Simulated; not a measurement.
# BN (F-43m): free strain along [111] against strain, fitted and tested on a withheld row

System: BN (F-43m), 1 B and 1 N in the cell. From the study “BN (F-43m) under biaxial strain in the (111) plane”.

Method: DFT PBE, scalar-relativistic, plane waves, PAW; PAW set soft_1. Settings shared by all rows: cutoff 420 eV, 12×12×12 k-mesh. Only the zone centre was solved, so an instability at another wavevector cannot show here.

Stress is positive in compression; energies are extrapolated to zero smearing, and E0 is that at rest; the axis is the normal of the plane; the edges not held and the atoms are relaxed in each cell.

Results; the value marked ? is withheld:

```tsv
strain (%)	free strain along [111] (%)
-4	0.654
-3	0.488
-2	0.324
-1	0.160
0	0.000
1	-0.159
2	-0.315
3	-0.467
4	?
```

What free strain along [111] should the row at strain = 4 % hold? Fit a suitable law to the other rows.

**Law.** A free edge answers a strain in proportion at first, so a cubic holds the ratio and its change. In symbols, y = c0 + c1 x + c2 x² + c3 x³, both in %, with free strain along [111] in %.

**Fit.** Least squares on 8 rows gives c0 = -4.5455e-4, c1 = -0.15988, c2 = 0.0012229 and c3 = 7.3232e-5.

```tsv
strain (%)	computed	fit	computed − fit
-4	0.654	0.6539	0.0001
-3	0.488	0.4882	-0.0002
-2	0.324	0.3236	0.0004
-1	0.160	0.1606	-0.0006
0	0.000	-0.0005	0.0005
1	-0.159	-0.1590	0.0000
2	-0.315	-0.3147	-0.0003
3	-0.467	-0.4671	0.0001
```

At zero strain the ratio is −c1 = 0.16, the biaxial relaxation ratio of this plane.

**Prediction.** At strain = 4 % the law predicts -0.6157 %. The computed value is -0.615 %, within one unit of its last digit of the prediction. The row lies beyond the fitted rows, so this is an extrapolation. The miss is of the size of the rounding of the printed values.

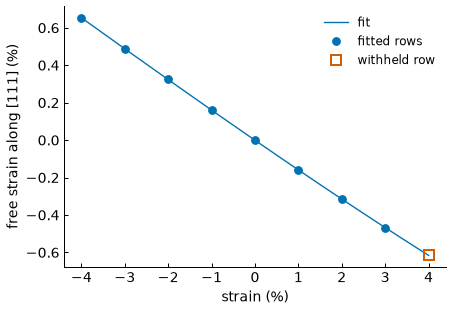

The rows, the fitted law and the withheld row.

Measured cost of this study's runs, whether or not they are used above (PBE, BN, 2 atoms, k-mesh 12×12×12, cutoff 420 eV), all on 4 threads of Intel Xeon at 2.50GHz (Skylake/Cascade Lake), shared host:

| run | runs | wall time |
| --- | --- | --- |
| cell relaxation | 10 | 2.9 to 13 s each |
| DFPT phonons | 9 | 12 to 14 s each |

[Logs are printed without paths, hosts, clocks, repeated set-up lines and the standing remarks that a program may print on its own settings, such as how far it seeks lower states.]

[Hosts, paths, dates, database ids (printed as entryN), source tags and the programs' standing remarks are cut or masked in the printed files.]
